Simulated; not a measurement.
# SnSe2: the cost of one run

Computed with an electronic-structure code (DFT PBE+D3(BJ), scalar-relativistic, plane waves, PAW, unless a step's input says otherwise).

The COD entry's cell or inner coordinates are ideal or old and differ from later refinements, so a difference from it is no clean test against experiment.

17 further runs of the same task are left out: 17 set aside as unsound or not needed.

## Step 1: Starting point

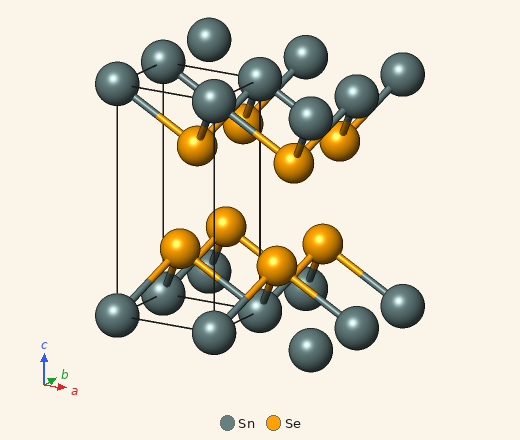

The starting structure, seen slightly off an axis (tin teal, selenium orange). 2×2×1 cells are drawn. Atoms on the faces are drawn again on the opposite ones.

As a file:

```xyz
3
Lattice="3.8110 0.0000 0.0000 -1.9055 3.3004 0.0000 0.0000 0.0000 6.1370" Properties=species:S:1:pos:R:3 pbc="T T T"
Sn    0.0000    0.0000    0.0000
Se    0.0000    2.2003    1.5342
Se    1.9055    1.1001    4.6027
```

Source of the structure: the Crystallography Open Database.

## Step 8: Setting up the map

Atoms count from 1 in the order of the input.

The lattice constant and the thickness of a sheet are varied, nothing relaxed.

The axes are (1) lattice constant a of the sheet (both vectors scaled alike): 7 values from 3.596 to 4.055 Å; (2) thickness: height of Se3 above Se1, all heights scaled alike: 7 values from 2.951 to 3.450 Å.

Nothing else is relaxed. Points are written as (first, second).

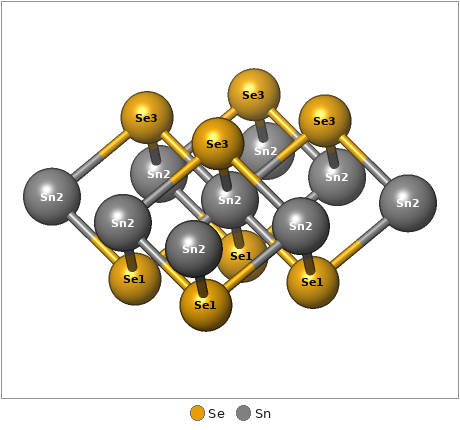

The geometry at (3.596 Å, 2.951 Å).

(The set-up runs are not shown.)

## Step 9: Grid point (3.596 Å, 2.951 Å)

Contents of input.yaml:

```yaml
crystal:
  lattice:
    - [3.596, 0.0, 0.0]
    - [-1.798, 3.114227352, 0.0]
    - [0.0, 0.0, 32.3737046298]
  atoms:
    - { symbol: Se, position: [0.6666666667, 0.3333333333, 0.4544228868] }
    - { symbol: Sn, position: [0.0, 0.0, 0.5] }
    - { symbol: Se, position: [0.3333333333, 0.6666666667, 0.5455771132] }
  periodic: [true, true, false]
basis:
  ecutwfc: 420
kpoints:
  mp_grid: { grid: [9, 9, 1] }
hamiltonian:
  xc: pbe
  dispersion: d3bj
scf:
  occupations: { method: gaussian, width: 0.02 }
output:
  forces: true
  stress: true
  eigenvalues: true
```

Launch:

```sh
$ dft run input.yaml --threads 1 --pin off --max-ram 3072MiB --backend cpu --events-out ev --progress --plain --runs-dir out
```

**Question.** How long does this run take on 1 thread of Arm Neoverse V2, shared host, and how much memory does it need?

About 6.5 s, with a peak of 0.52 GiB.
